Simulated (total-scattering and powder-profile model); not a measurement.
# Pair distribution function of MnO₂

MnO₂ in the tetragonal space group I4/m, a = 9.815 Å and c = 2.847 Å. G(r) = 4πr(ρ(r) − ρ₀) was simulated for X-rays from the atoms' positions and thermal motion, cut at Q = 22 Å⁻¹ as a measurement would be.

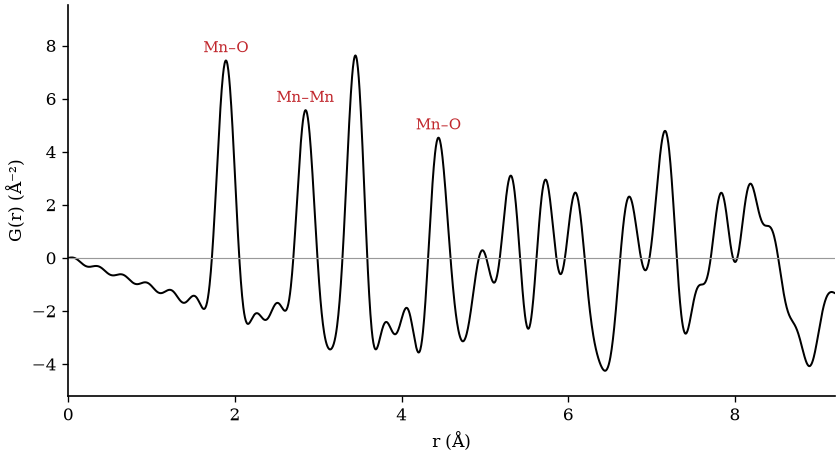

Mn–O pairs make the first peak, at 1.89 Å. In the structure Mn has six O neighbours at 1.89 Å. Next come O–O pairs at 2.43 to 2.48 Å. With X-rays a pair counts by the product of its electrons: Mn–Mn weighs 10 times as much as O–O. Below the first distance there are no pairs, so G(r) falls along −4πρ₀r, here with ρ₀ = 0.088 atoms/Å³; the ripples on that line and between the peaks come from the cut at Q = 22 Å⁻¹.
